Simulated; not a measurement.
## CH₃GaO: single-point calculation

CH₃GaO, computed with RKS BHLYP-D4/def2-TZVPP.

The geometry comes from this level: PBE0-D4/def2-TZVP.

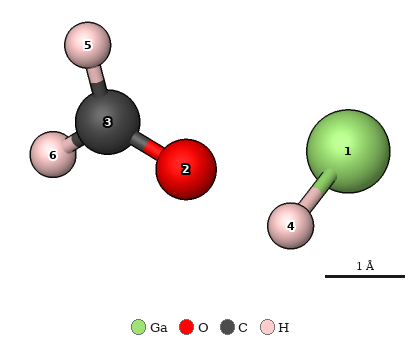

Figure 1. The input geometry (ball-and-stick view, seen at a tilt; atoms are numbered from 1 in the order of the input). Sticks mark near contacts. Bond lengths as drawn: C–H 1.10 Å, C–O 1.21 Å and Ga–H 1.68 Å.

**Input file**
```yaml
crystal:
  periodic: [false, false, false]
  atoms:
    - {symbol: Ga, position_ang: [-1.412019, 0.140292, 1.925775]}
    - {symbol: O, position_ang: [-1.662043, -0.262928, -0.336235]}
    - {symbol: C, position_ang: [-1.503961, 0.221583, -1.429799]}
    - {symbol: H, position_ang: [-3.088333, 0.141337, 1.876902]}
    - {symbol: H, position_ang: [-1.368773, 1.306067, -1.570700]}
    - {symbol: H, position_ang: [-1.488432, -0.412201, -2.330615]}
basis:
  gaussian: {orbitals: def2-TZVPP}
hamiltonian: {xc: {name: BHLYP}, dispersion: d4}
```

Machine: 8 threads of Arm Neoverse V1, 23 GiB of memory available, shared host.

Launched with:
```bash
dft run in.yaml --threads 8 --pin off --events-out ev --progress --plain --max-ram 19148MiB
```

**Output**
```
Functional definition: BHLYP
  name "BHLYP"
  cite "Becke, J. Chem. Phys. 98, 1372 (1993) doi:10.1063/1.464304"
  cite "Becke, Phys. Rev. A 38, 3098 (1988) doi:10.1103/PhysRevA.38.3098"
  cite "Lee, Yang & Parr, Phys. Rev. B 37, 785 (1988) doi:10.1103/PhysRevB.37.785"
  parameter a = 0.5
  exchange = (1 - a)*b88_x + a*exact_x
  correlation = lyp_c
1028 factors; their error is unknown
mean field evaluation 1: about -55504.3879 eV, gradient 3.9e1 eV
mean field evaluation 2: about -55502.4775 eV, gradient 5.4e1 eV
mean field evaluation 4: about -55507.7034 eV, gradient 2.7e0 eV
mean field evaluation 8: about -55508.1322 eV, gradient 4.1e-1 eV
mean field evaluation 16: about -55508.1324 eV, gradient 6.2e-5 eV
mean field -55508.13240356 eV, -2039.8862410673 hartree, gradient 6.2e-5 eV, S^2 0.000000; 0 other end points of the search recorded, 0 dependent functions left out
reference -55508.13256929 eV, -2039.8862471577 hartree; 24, 24 occupied and 128, 128 virtual orbitals, 1028 factors
Total energy: -55508.25062815 eV, -2039.8905857409 hartree
```

**Summary**

- outcome: converged
- total energy: −55508.2506 eV
- mean-field energy: −55508.1326 eV
- dispersion energy: −0.1181 eV
- SCF solution under orbital rotations: stable
- wall time: 0.65 s (CPU time 4 s)
- peak memory: 0.53 GiB
